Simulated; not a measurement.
# MoS₂ splits light in two

MoS₂ (space group P6₃/mmc, No. 194); a = 3.169 Å and c = 12.324 Å. The program computed the response with PBEsol and spin–orbit coupling, from independent transitions between the bands, on a mesh of 12 × 12 × 3 k-points with the bands interpolated in between.

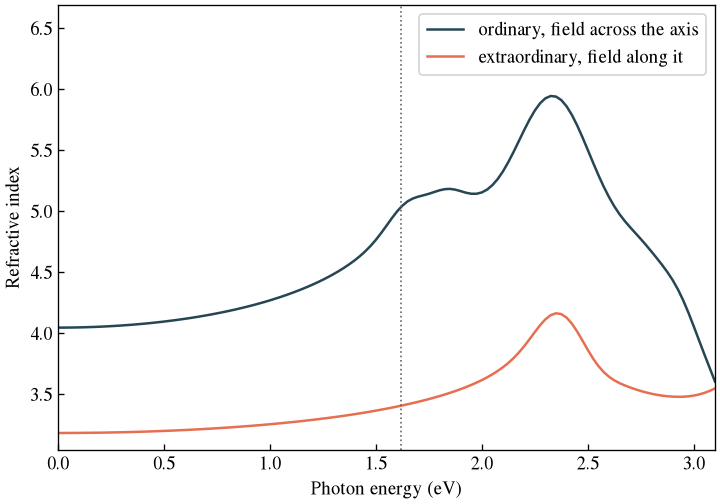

| photon energy (eV) | ordinary | extraordinary | difference |
| --- | --- | --- | --- |
| 0 | 4.044 | 3.181 | −0.863 |
| 1 | 4.267 | 3.252 | −1.015 |

In this calculation the crystal is optically negative below the gap: light polarised along the optic axis sees the lower index, and the difference far below the gap is −0.863. At 1.5 eV, just below the smallest vertical gap of 1.62 eV, it is −1.400. The dotted line marks that gap. Local fields are left out. They act differently on the two directions and can change the difference.

The smallest gap of all, 0.84 eV, is indirect; the weak absorption that sets in there needs phonons and is missing here. Since PBEsol tends to underestimate gaps, a measured index is probably lower.

Measured cost: 4.6 min on 4 threads of AMD EPYC 9R14 (Zen 4), shared host (SCF, optical response and bands, PBEsol, spin-orbit, MoS2, 6 atoms, k-mesh 8×8×2, cutoff 420 eV, dense mesh 12×12×3).
